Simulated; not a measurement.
# Cs_i (6-fold void) (−1) in a 60-atom cell of CsCaF3 (Pm-3m)

One charge state (−1) of a self-interstitial in CsCaF3 (Pm-3m), run in a cell of 60 host atoms with 1 Cs put in.

Method: plane-wave PAW DFT, PBEsol; relaxation and single points of a defect supercell at fixed charge in a uniform background.

## Step 1: Set-up

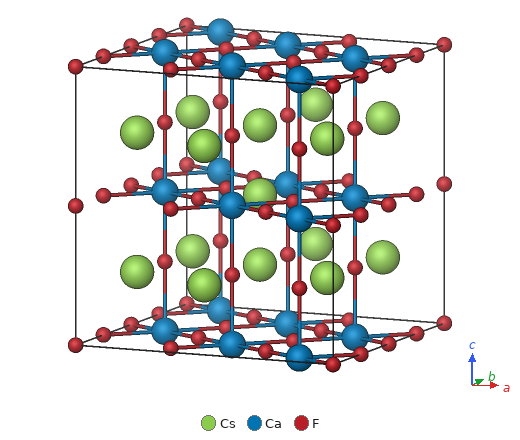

Start, viewed slightly off an axis; caesium green, calcium blue, fluorine red. Some periodic images of atoms are drawn too.

The cell holds 61 atoms: 13 Cs, 12 Ca and 36 F. Cell: a = 10.048 Å, b = 12.710 Å, c = 8.987 Å, α = 90.0°, β = 90.0°, γ = 108.4°. It derives from CsCaF3 (space group Pm-3m). Nearest the centre at fractional (0.667, 0.667, 0.250): Cs61 at 0.00 Å, F39 at 2.25 Å, F42 at 2.25 Å, Cs48 at 2.25 Å, Cs33 at 2.25 Å, F41 at 2.25 Å, F38 at 2.25 Å, Ca36 at 3.18 Å. The cell carries charge −1.

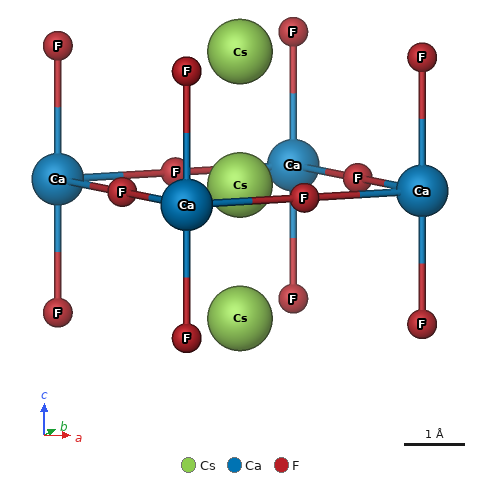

The atoms within 5 Å of the centre.

As a file:

```xyz
61
Lattice="8.9875 4.4937 0.0000 -8.9875 8.9875 0.0000 0.0000 0.0000 8.9875" Properties=species:S:1:pos:R:3 pbc="T T T"
Cs    0.0000    0.0000    0.0000
Cs    0.0000    4.4937    0.0000
Cs    4.4937    4.4937    0.0000
Ca   -2.2469    2.2469    2.2469
Ca    2.2469    2.2469    2.2469
Ca    2.2469    6.7406    2.2469
F     0.0000    2.2469    2.2469
F     4.4937    2.2469    2.2469
F     4.4937    6.7406    2.2469
F    -2.2469    4.4937    2.2469
F     2.2469    4.4937    2.2469
F     6.7406    4.4937    2.2469
F    -2.2469    2.2469    0.0000
F     2.2469    2.2469    0.0000
F     2.2469    6.7406    0.0000
Cs    0.0000    0.0000    4.4937
Cs    0.0000    4.4937    4.4937
Cs    4.4937    4.4937    4.4937
Ca   -2.2469    2.2469    6.7406
Ca    2.2469    2.2469    6.7406
Ca    2.2469    6.7406    6.7406
F     0.0000    2.2469    6.7406
F     4.4937    2.2469    6.7406
F     4.4937    6.7406    6.7406
F    -2.2469    4.4937    6.7406
F     2.2469    4.4937    6.7406
F     6.7406    4.4937    6.7406
F    -2.2469    2.2469    4.4937
F     2.2469    2.2469    4.4937
F     2.2469    6.7406    4.4937
Cs   -4.4937    4.4937    0.0000
Cs   -4.4937    8.9875    0.0000
Cs    0.0000    8.9875    0.0000
Ca   -6.7406    6.7406    2.2469
Ca   -2.2469    6.7406    2.2469
Ca   -2.2469   11.2343    2.2469
F    -4.4937    6.7406    2.2469
F     0.0000    6.7406    2.2469
F     0.0000   11.2343    2.2469
F    -6.7406    8.9875    2.2469
F    -2.2469    8.9875    2.2469
F     2.2469    8.9875    2.2469
F    -6.7406    6.7406    0.0000
F    -2.2469    6.7406    0.0000
F    -2.2469   11.2343    0.0000
Cs   -4.4937    4.4937    4.4937
Cs   -4.4937    8.9875    4.4937
Cs    0.0000    8.9875    4.4937
Ca   -6.7406    6.7406    6.7406
Ca   -2.2469    6.7406    6.7406
Ca   -2.2469   11.2343    6.7406
F    -4.4937    6.7406    6.7406
F     0.0000    6.7406    6.7406
F     0.0000   11.2343    6.7406
F    -6.7406    8.9875    6.7406
F    -2.2469    8.9875    6.7406
F     2.2469    8.9875    6.7406
F    -6.7406    6.7406    4.4937
F    -2.2469    6.7406    4.4937
F    -2.2469   11.2343    4.4937
Cs    0.0000    8.9875    2.2469
```

Screening for the image-charge correction: ε∞ = 2.41, ε0 = 9.75, from a response run on this crystal (DFPT, PBEsol) at that run's own cell.

The cell's shortest repeat is 9.0 Å.

## Step 2: Relaxation, PBEsol

Random displacements of about 0.05 Å break the site symmetry at the start, so that the relaxation can reach a distorted minimum if there is one. Forces are taken at one point at (¼, ¼, ¼). The cell holds 1 electron more than the neutral one, with a uniform background that keeps it neutral on the whole.

Input file qm1.relax/input.yaml:

```yaml
crystal:
  lattice:
    - [8.98746522, 4.49373261, 0.0]
    - [-4.49373261, 4.49373261, 0.0]
    - [0.0, 0.0, 4.49373261]
  atoms:
    - { symbol: Cs, position: [0.0, 0.0, 0.0] }
    - { symbol: Cs, position: [0.33333333, 0.66666667, 0.0] }
    - { symbol: Cs, position: [0.66666667, 0.33333333, 0.0] }
    - { symbol: Ca, position: [0.0, 0.5, 0.5] }
    - { symbol: Ca, position: [0.33333333, 0.16666667, 0.5] }
    - { symbol: Ca, position: [0.66666667, 0.83333333, 0.5] }
    - { symbol: F, position: [0.16666667, 0.33333333, 0.5] }
    - { symbol: F, position: [0.5, 0.0, 0.5] }
    - { symbol: F, position: [0.83333333, 0.66666667, 0.5] }
    - { symbol: F, position: [0.16666667, 0.83333333, 0.5] }
    - { symbol: F, position: [0.5, 0.5, 0.5] }
    - { symbol: F, position: [0.83333333, 0.16666667, 0.5] }
    - { symbol: F, position: [0.0, 0.5, 0.0] }
    - { symbol: F, position: [0.33333333, 0.16666667, 0.0] }
    - { symbol: F, position: [0.66666667, 0.83333333, 0.0] }
  supercell: [1, 2, 2]
  defects:
    - { interstitial: { symbol: Cs, position: [0.666667, 0.666667, 0.25] } }
total_charge: -1
basis:
  ecutwfc: 420
  xc_grid: 2
hamiltonian:
  xc: pbesol
kpoints:
  mp_grid: { grid: [1, 1, 1], shift: [0.25, 0.25, 0.25] }
scf:
  occupations: { method: fixed }
  max_iter: 100
output:
  forces: true
  charged_corrections: { epsilon: 2.41, static_epsilon: 9.75 }
relax:
  f_tol: 0.02
  max_steps: 80
  random_displacement: { amplitude: 0.05, seed: 3600 }
checkpoint:
  write: "../qm1.relax.run"
  compress: false
  write_wavefunctions: true
  write_every: 100000
```

The run is started by

```console
$ dft run input.yaml --threads 4 --pin off --max-ram 7536MiB --backend cpu --events-out ev --progress --plain --runs-dir out
```

Numbers of over 12 decimals in the logs are rounded to 6 here.

The program printed:

```text
[... repeated set-up lines and file paths are left out, and long positions are rounded to six places ...]
Engine: dft, aarch64-unknown-linux-gnu
Pseudopotentials: kind: paw
Pseudopotential: Cs, paw, valence charge 9, recommended cutoff 420 eV (normal), Cs.paw
Pseudopotential: Ca, paw, valence charge 10, recommended cutoff 420 eV (normal), Ca.paw
Pseudopotential: F, paw, valence charge 7, recommended cutoff 420 eV (normal), F.paw
Functional definition: PBEsol
  exchange = pbesol_x
  correlation = pbesol_c
Crystal: 61 atoms, lattice volume = 1088.937 Å³
Basis set: ecut = 420 eV, 21293 PW (Γ), exchange–correlation on 144×180×128 points (8 copies of the dense FFT grid, shifted against one another)
Bands: 306, of which v1, the nominal top of the filled ones, is band 245 counted from 1 (244 counted from 0)
Symmetry: 1 space group operations
k-points: 1
Non-local potential: Cs, projectors of the file, l = 0: 3, l = 1: 2, l = 2: 2, l = 3: 2
Non-local potential: Ca, projectors of the file, l = 0: 3, l = 1: 2, l = 2: 2
Non-local potential: F, projectors of the file, l = 0: 2, l = 1: 2, l = 2: 1
PAW form: soft (Blöchl's): semilocal exchange-correlation on the pseudo side does not see the compensation charge
PAW frozen core: Cs, regenerated for the run's functional, and the local potential with it (the file was generated under x = pbe(κ = 0.804, μ = 0.219515), c = pbe(β = 0.066725))
PAW frozen core: Ca, regenerated for the run's functional, and the local potential with it (the file was generated under x = pbe(κ = 0.804, μ = 0.219515), c = pbe(β = 0.066725))
PAW frozen core: F, regenerated for the run's functional, and the local potential with it (the file was generated under x = pbe(κ = 0.804, μ = 0.219515), c = pbe(β = 0.066725))
PAW one-centre angular grid: Cs, 194 points (default); XC on 64 Gauss nodes
PAW one-centre angular grid: Ca, 110 points (default); XC on 64 Gauss nodes
PAW one-centre angular grid: F, 110 points (default); XC on 64 Gauss nodes
Initial density: superposition of atomic densities (neutral atoms scaled as one to the charged cell's electrons: chi_scale 0, normalization atom), corrected by the library's trained network
Initial wavefunctions: pseudopotential atomic-orbital guess
Functional: x = pbesol(κ = 0.804, μ = 0.123457), c = pbesol(β = 0.046)
SCF iter   1: F=—  HF=-123517.254721 eV  |F-HF|=—  |Δ(HF+E_count)|=         —  Δρ=3.07e-1  dr2=4.40e3  ethr=1.77e-3  ⟨swp⟩=9.0  Hψ=2250  notcnv=0  defer=57
preconditioner: auto → Resta (q_TF=auto, 2.388 Å⁻¹)  ε∞=3.2  [insulator: Δε(μ)=0.072 eV  Ē_g=15.688 eV  n_scr=252 (ndim 8)  ℏωp=23.4 eV  f_vac=0.054  ε∞_Penn≈3.2  vacuum switching on, ρ_ref=1.8e-2 e/Å³]
SCF iter   2: F=—  HF=-123406.068783 eV  |F-HF|=—  |Δ(HF+E_count)|=    1.11e2  Δρ=1.90e-1  dr2=1.11e3  ethr=1.77e-3  ⟨swp⟩=17.0  Hψ=3640  notcnv=0  defer=58
SCF iter   3: F=—  HF=-123119.315555 eV  |F-HF|=—  |Δ(HF+E_count)|=    2.87e2  Δρ=9.10e-2  dr2=2.21e2  ethr=1.77e-3  ⟨swp⟩=22.0  Hψ=1952  notcnv=0  defer=59
SCF iter   4: F=—  HF=-123046.398523 eV  |F-HF|=—  |Δ(HF+E_count)|=    7.29e1  Δρ=4.04e-2  dr2=3.00e1  ethr=1.77e-3  ⟨swp⟩=14.0  Hψ=1099  notcnv=0  defer=60
SCF iter   5: F=—  HF=-123035.860849 eV  |F-HF|=—  |Δ(HF+E_count)|=    1.05e1  Δρ=2.30e-2  dr2=1.57e1  ethr=1.77e-3  ⟨swp⟩=13.0  Hψ=967  notcnv=0  defer=61
SCF iter   6: F=—  HF=-123031.115179 eV  |F-HF|=—  |Δ(HF+E_count)|=    4.75e0  Δρ=8.16e-3  dr2=2.07e0  ethr=1.77e-3  ⟨swp⟩=9.0  Hψ=1240  notcnv=0  defer=61
SCF iter   7: F=—  HF=-123030.804449 eV  |F-HF|=—  |Δ(HF+E_count)|=   3.11e-1  Δρ=6.97e-3  dr2=8.75e-1  ethr=4.23e-4  ⟨swp⟩=8.0  Hψ=585  notcnv=0  defer=60
SCF iter   8: F=—  HF=-123030.716908 eV  |F-HF|=—  |Δ(HF+E_count)|=   8.75e-2  Δρ=3.65e-3  dr2=3.54e-1  ethr=1.79e-4  ⟨swp⟩=6.0  Hψ=455  notcnv=0  defer=59
SCF iter   9: F=—  HF=-123030.675186 eV  |F-HF|=—  |Δ(HF+E_count)|=   4.17e-2  Δρ=2.02e-3  dr2=8.71e-2  ethr=7.22e-5  ⟨swp⟩=7.0  Hψ=460  notcnv=0  defer=59
SCF iter  10: F=—  HF=-123030.667698 eV  |F-HF|=—  |Δ(HF+E_count)|=   7.49e-3  Δρ=9.54e-4  dr2=2.11e-2  ethr=1.78e-5  ⟨swp⟩=7.0  Hψ=415  notcnv=0  defer=59
SCF iter  11: F=—  HF=-123030.667984 eV  |F-HF|=—  |Δ(HF+E_count)|=   2.86e-4  Δρ=8.43e-4  dr2=1.28e-2  ethr=4.31e-6  ⟨swp⟩=5.0  Hψ=492  notcnv=0  defer=59
SCF iter  12: F=—  HF=-123030.667314 eV  |F-HF|=—  |Δ(HF+E_count)|=   6.70e-4  Δρ=5.31e-4  dr2=6.32e-3  ethr=2.60e-6  ⟨swp⟩=2.0  Hψ=328  notcnv=0  defer=59
SCF iter  13: F=—  HF=-123030.667648 eV  |F-HF|=—  |Δ(HF+E_count)|=   3.34e-4  Δρ=2.15e-4  dr2=8.86e-4  ethr=1.29e-6  ⟨swp⟩=2.0  Hψ=252  notcnv=0  defer=59
SCF iter  14: F=—  HF=-123030.667601 eV  |F-HF|=—  |Δ(HF+E_count)|=   4.68e-5  Δρ=5.18e-5  dr2=7.67e-5  ethr=1.81e-7  ⟨swp⟩=3.0  Hψ=401  notcnv=0  defer=59
SCF iter  15: F=—  HF=-123030.667598 eV  |F-HF|=—  |Δ(HF+E_count)|=   2.74e-6  Δρ=3.46e-5  dr2=2.78e-5  ethr=1.57e-8  ⟨swp⟩=5.0  Hψ=367  notcnv=0  defer=59
SCF iter  16: F=-123030.667596 eV  HF=-123030.667597 eV  |F-HF|=1.60e-6  |Δ(HF+E_count)|=   1.30e-6  Δρ=1.25e-5  dr2=2.98e-6  ethr=2.04e-9  ⟨swp⟩=7.0  Hψ=961  notcnv=0
SCF 1 converged in 16 iterations: F = -123030.667596 eV  dr2 = 2.98e-6
  greatest PAW one-centre occupation: 0.996 electrons in one spin orbital (limit 2), on the Ca atom at site 35 (counted from 0), in its partial waves of l = 0
relax step   1: F+E_penalty+E_count = -123030.66759559 eV  Δ(F+E_penalty+E_count) = +0.000e0 eV  max|allowed force component| = 2.759e1 eV/Å  Δτ_max = 0.0000 Å  (16 SCF iters, dr2 threshold 1.00e-5 eV, accepted)
[... the SCF cycles and remarks between the steps are left out from here to the last step ...]
relax step   2: F+E_penalty+E_count = -123038.10289090 eV  Δ(F+E_penalty+E_count) = -7.435e0 eV  max|allowed force component| = 1.375e1 eV/Å  Δτ_max = 0.1995 Å  (7 SCF iters, dr2 threshold 1.00e-4 eV, accepted)
relax step   3: F+E_penalty+E_count = -123043.31191759 eV  Δ(F+E_penalty+E_count) = -5.209e0 eV  max|allowed force component| = 6.979e0 eV/Å  Δτ_max = 0.1950 Å  (7 SCF iters, dr2 threshold 1.00e-4 eV, accepted)
relax step   4: F+E_penalty+E_count = -123046.24898290 eV  Δ(F+E_penalty+E_count) = -2.937e0 eV  max|allowed force component| = 2.347e0 eV/Å  Δτ_max = 0.1978 Å  (7 SCF iters, dr2 threshold 1.00e-4 eV, accepted)
relax step   5: F+E_penalty+E_count = -123047.53259348 eV  Δ(F+E_penalty+E_count) = -1.284e0 eV  max|allowed force component| = 7.510e-1 eV/Å  Δτ_max = 0.1949 Å  (7 SCF iters, dr2 threshold 1.00e-4 eV, accepted)
[...]
relax step  10: F+E_penalty+E_count = -123048.12339545 eV  Δ(F+E_penalty+E_count) = -5.296e-2 eV  max|allowed force component| = 2.380e-1 eV/Å  Δτ_max = 0.1950 Å  (7 SCF iters, dr2 threshold 1.08e-5 eV, accepted)
relax step  11: F+E_penalty+E_count = -123048.16985410 eV  Δ(F+E_penalty+E_count) = -4.646e-2 eV  max|allowed force component| = 1.333e-1 eV/Å  Δτ_max = 0.0997 Å  (6 SCF iters, dr2 threshold 5.67e-5 eV, accepted)
relax step  12: F+E_penalty+E_count = -123048.21017804 eV  Δ(F+E_penalty+E_count) = -4.032e-2 eV  max|allowed force component| = 1.891e-1 eV/Å  Δτ_max = 0.1525 Å  (7 SCF iters, dr2 threshold 5.58e-6 eV, accepted)
relax step  13: F+E_penalty+E_count = -123048.18547656 eV  Δ(F+E_penalty+E_count) = +2.470e-2 eV  max|allowed force component| = 1.637e-1 eV/Å  Δτ_max = 0.2000 Å  (8 SCF iters, dr2 threshold 1.12e-5 eV, rejected (line search))
relax step  14: F+E_penalty+E_count = -123048.22985416 eV  Δ(F+E_penalty+E_count) = -1.968e-2 eV  max|allowed force component| = 1.082e-1 eV/Å  Δτ_max = 0.0976 Å  (9 SCF iters, accepted)
relax step  15: F+E_penalty+E_count = -123048.22280770 eV  Δ(F+E_penalty+E_count) = +7.046e-3 eV  max|allowed force component| = 1.341e-1 eV/Å  Δτ_max = 0.1000 Å  (7 SCF iters, dr2 threshold 3.83e-6 eV, rejected (line search))
relax step  16: F+E_penalty+E_count = -123048.23843234 eV  Δ(F+E_penalty+E_count) = -8.578e-3 eV  max|allowed force component| = 3.937e-2 eV/Å  Δτ_max = 0.0500 Å  (9 SCF iters, accepted)
relax step  17: F+E_penalty+E_count = -123048.23966659 eV  Δ(F+E_penalty+E_count) = -1.234e-3 eV  max|allowed force component| = 4.358e-2 eV/Å  Δτ_max = 0.0500 Å  (8 SCF iters, accepted)
relax step  18: F+E_penalty+E_count = -123048.24186752 eV  Δ(F+E_penalty+E_count) = -2.201e-3 eV  max|allowed force component| = 4.076e-2 eV/Å  Δτ_max = 0.0228 Å  (8 SCF iters, accepted)
relax step  19: F+E_penalty+E_count = -123048.24191011 eV  Δ(F+E_penalty+E_count) = -4.259e-5 eV  max|allowed force component| = 3.479e-2 eV/Å  Δτ_max = 0.0534 Å  (7 SCF iters, dr2 threshold 1.45e-6 eV, accepted)
relax step  20: F+E_penalty+E_count = -123048.24344550 eV  Δ(F+E_penalty+E_count) = -1.535e-3 eV  max|allowed force component| = 2.400e-2 eV/Å  Δτ_max = 0.0173 Å  (6 SCF iters, dr2 threshold 8.82e-7 eV, accepted)
SCF iter   1: F=—  HF=-123048.246799 eV  |F-HF|=—  |Δ(HF+E_count)|=         —  Δρ=1.16e-3  dr2=1.36e-2  ethr=2.18e-5  ⟨swp⟩=5.0  Hψ=572  notcnv=0  defer=59
SCF iter   2: F=—  HF=-123048.243546 eV  |F-HF|=—  |Δ(HF+E_count)|=   3.25e-3  Δρ=5.11e-4  dr2=1.83e-3  ethr=2.78e-6  ⟨swp⟩=2.0  Hψ=377  notcnv=0  defer=59
SCF iter   3: F=—  HF=-123048.242978 eV  |F-HF|=—  |Δ(HF+E_count)|=   5.68e-4  Δρ=1.41e-4  dr2=1.73e-4  ethr=3.74e-7  ⟨swp⟩=2.0  Hψ=466  notcnv=0  defer=57
SCF iter   4: F=—  HF=-123048.242944 eV  |F-HF|=—  |Δ(HF+E_count)|=   3.38e-5  Δρ=5.56e-5  dr2=2.38e-5  ethr=3.52e-8  ⟨swp⟩=2.0  Hψ=466  notcnv=0  defer=57
SCF iter   5: F=—  HF=-123048.243649 eV  |F-HF|=—  |Δ(HF+E_count)|=   7.05e-4  Δρ=1.96e-5  dr2=4.75e-6  ethr=4.86e-9  ⟨swp⟩=2.0  Hψ=494  notcnv=0  defer=57
SCF iter   6: F=—  HF=-123048.243649 eV  |F-HF|=—  |Δ(HF+E_count)|=   2.45e-8  Δρ=6.12e-6  dr2=4.43e-7  ethr=9.69e-10  ⟨swp⟩=2.0  Hψ=466  notcnv=0  defer=57
SCF iter   7: F=—  HF=-123048.243649 eV  |F-HF|=—  |Δ(HF+E_count)|=   1.05e-7  Δρ=5.45e-6  dr2=2.01e-7  ethr=2.04e-11  ⟨swp⟩=5.0  Hψ=1001  notcnv=0
SCF iter   8: F=-123048.243649 eV  HF=-123048.243649 eV  |F-HF|=1.96e-9  |Δ(HF+E_count)|=   4.13e-8  Δρ=8.32e-7  dr2=7.54e-9  ethr=2.04e-11  ⟨swp⟩=4.0  Hψ=800  notcnv=0
SCF 21 converged in 8 iterations: F = -123048.243649 eV  dr2 = 7.54e-9
relax step  21: F+E_penalty+E_count = -123048.24364934 eV  Δ(F+E_penalty+E_count) = -2.038e-4 eV  max|allowed force component| = 1.044e-2 eV/Å  Δτ_max = 0.0230 Å  (8 SCF iters, accepted)
NSCF: frozen V_eff on 1 k-points
the band table was solved once a step of the walk had ended and its energy, with any forces and stress, was formed, with the checks that follow a solve (1335 applications of the Hamiltonian). They found nothing against the state; [...]
SCF converged after 8 iterations
Free energy (F): -123048.243649 eV
Harris-Foulkes:  -123048.243649 eV  (|F-HF|=1.96e-9)
Internal energy: -123048.243649 eV  (E = F + TS)
E sigma→0 (E₀):  -123048.243649 eV
Fermi energy:    9.959096 eV
--- Per-component energies (eV) ---
  E_band       = -2812.700071
  E_kinetic    = 12688.052515
  E_local      = -34054.087806  (includes V_loc(G=0)·N_el)
  E_nonlocal   = 3839.110882
  E_hartree    = 12775.486780
  E_xc         = -6760.723764
  E_vxc        = -7407.381207  (∫ρ·V_xc dr)
  E_paw        = -81799.396215  (= ΣΔE_a)
  E_vpaw       = -3429.441376  (= ΣTr[D̂ρ^β])
  E_aug_tail   = 0.073100  (compensation charges beyond the density's cutoff)
  E_ewald      = -29741.586688
  E_core_change = 4.827548  (= ΣΔE_core)
  E_smearing   = -0.000000  (= −TS)
  E_closure    = 0.000000  (closes the sum)
  E_deformation_potential = -15.187255  (in the stress; not in F)
  Σ components = -123048.243649   (vs F -123048.243649, Δ=0.00e0)
--- Forces (eV/Å), atoms counted from 1 ---
  atom   1  Cs     0.00044763    -0.00335637     0.00323118
  atom   2  Cs     0.00115069    -0.00158722     0.00068011
  [... 3 atoms left out ...]
  atom   6  Ca    -0.00453113     0.00212992    -0.00597537
  [... 26 atoms left out ...]
  atom  33  Cs     0.00612925     0.00486400    -0.00126991
  atom  34  Ca    -0.00924309     0.00070278    -0.00794762
  [... 1 atom left out ...]
  atom  36  Ca     0.01043552    -0.00575039    -0.00183401
  [... 1 atom left out ...]
  atom  38  F     -0.00324672     0.00830890     0.00500304
  atom  39  F      0.00447119    -0.00344090    -0.00006583
  [... 1 atom left out ...]
  atom  41  F     -0.00936126    -0.00605033    -0.00165383
  atom  42  F      0.00416524    -0.00002041     0.00707718
  [... 5 atoms left out ...]
  atom  48  Cs    -0.00224304    -0.00475166    -0.00416438
  [... 12 atoms left out ...]
  atom  61  Cs     0.00815482    -0.00527796    -0.00137297
  max |Σ_I F_I| component: 3.32e-5 eV/Å
--- Charged-cell corrections in eV (Makov–Payne, q = -1.000 e, ε = 9.750) ---
  F (periodic)     = -123048.243649  (uncorrected; the corrections below are reported, never added to it)
  E_corr1          = +0.199289  (monopole, q²α_M/2εL)
  F Makov-Payne    = -123048.044360  (F + E_corr1; no measured alignment; for a localised charge, not one spread in a band: unchecked)
  no potential alignment in this run, which stands beside a crystal: run the host's input off dft write-host-input, and read the two finished runs by dft place-levels (neither reads a slab, a wire or a sheet, whose cell leaves a vacuum)
--- Band table (eV) ---
  k-point 0: bands = ["-32.5494", "-32.5312", "-32.4643", "-32.4463", [... 298 left out ...] "12.9566", "13.0050", "13.0966", "13.1292"]
--- Relaxed structure (21 steps of the walk, 19 accepted, 0 SCFs on fresh bases) ---
  F+E_penalty+E_count = -123048.24364934 eV   max|allowed force component| = 1.044e-2 eV/Å
  atoms:
    - { symbol: Cs, position: [0.006421, 0.007353, -0.004319] }
    - { symbol: Cs, position: [0.334340, 0.332397, 0.002725] }
    [... 3 atoms left out ...]
    - { symbol: Ca, position: [0.661188, 0.414666, 0.250760] }
    [... 26 atoms left out ...]
    - { symbol: Cs, position: [0.701682, 0.710874, -0.074999] }
    - { symbol: Ca, position: [0.003127, 0.751969, 0.250238] }
    [... 1 atom left out ...]
    - { symbol: Ca, position: [0.661029, 0.914368, 0.250935] }
    [... 1 atom left out ...]
    - { symbol: F, position: [0.443926, 0.454586, 0.266346] }
    - { symbol: F, position: [0.853310, 0.850177, 0.213359] }
    [... 1 atom left out ...]
    - { symbol: F, position: [0.444833, 0.766042, 0.232520] }
    - { symbol: F, position: [0.850486, 0.577596, 0.294308] }
    [... 5 atoms left out ...]
    - { symbol: Cs, position: [0.697862, 0.639546, 0.573341] }
    [... 12 atoms left out ...]
    - { symbol: Cs, position: [0.628859, 0.656164, 0.248294] }
```

The job ended after 5.9 min (4 threads of Arm Neoverse V1, shared host; peak memory 2.1 GiB).

[end of part 1 of 2]

[Logs are printed without paths, hosts, clocks, repeated set-up lines and the standing remarks that a program may print on its own settings, such as how far it seeks lower states.]

[Hosts, paths, dates, database ids (printed as entryN), source tags and the programs' standing remarks are cut or masked in the printed files.]

[A defect's name tells the site on which it was built; relaxed atoms can leave that site.]

[For some hosts the program warned that the k-mesh of the response run may be too coarse for force constants and the static dielectric constant; such warnings are not shown here.]
